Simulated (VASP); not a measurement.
# Which axis? Three views of SnPt

SnPt (space group P6₃/mmc, No. 194), a = 4.078 Å and c = 5.400 Å. The picture shows the structure after relaxing cell and atoms with PBEsol with D3(BJ) dispersion in VASP.

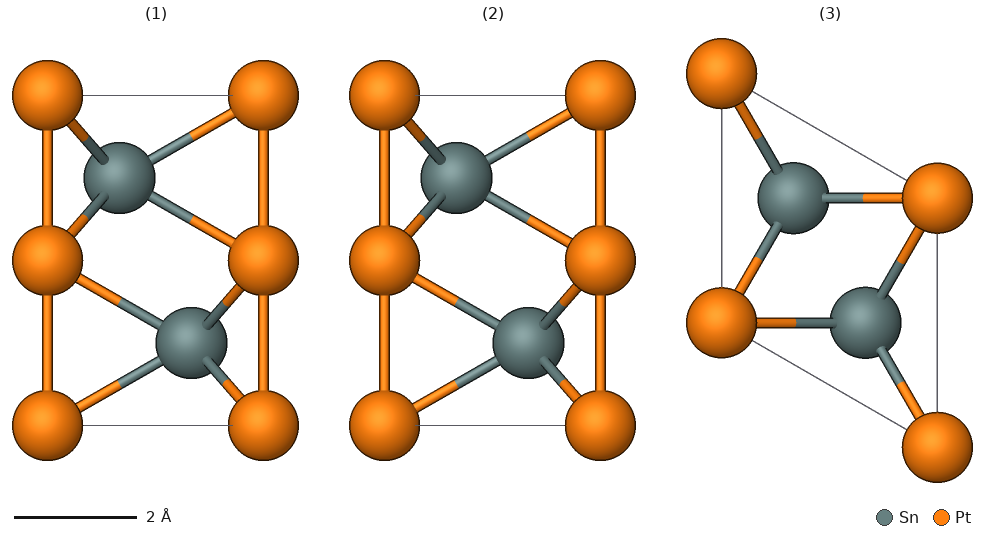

## Exercises

1. Which panel looks down c?

## Answers

1. Panel (3). Down c the outline of a hexagonal cell is a rhombus with angles of 60° and 120°, 4.08 Å on a side. The other two show rectangles of 3.53 by 5.40 Å, since a and b make an angle of 120° and so one of them is seen foreshortened.

Atoms that lie behind one another merge in such a view: the 14 balls drawn show at 8 places down a, 8 places down b and 6 places down c.

The run (VASP, cell relaxation, PBEsol+D3(BJ), SnPt, 4 atoms, k-mesh 6×6×4, cutoff 520 eV) took 54 s on 2 MPI ranks of AMD EPYC 9R45 (Zen 5), shared host.
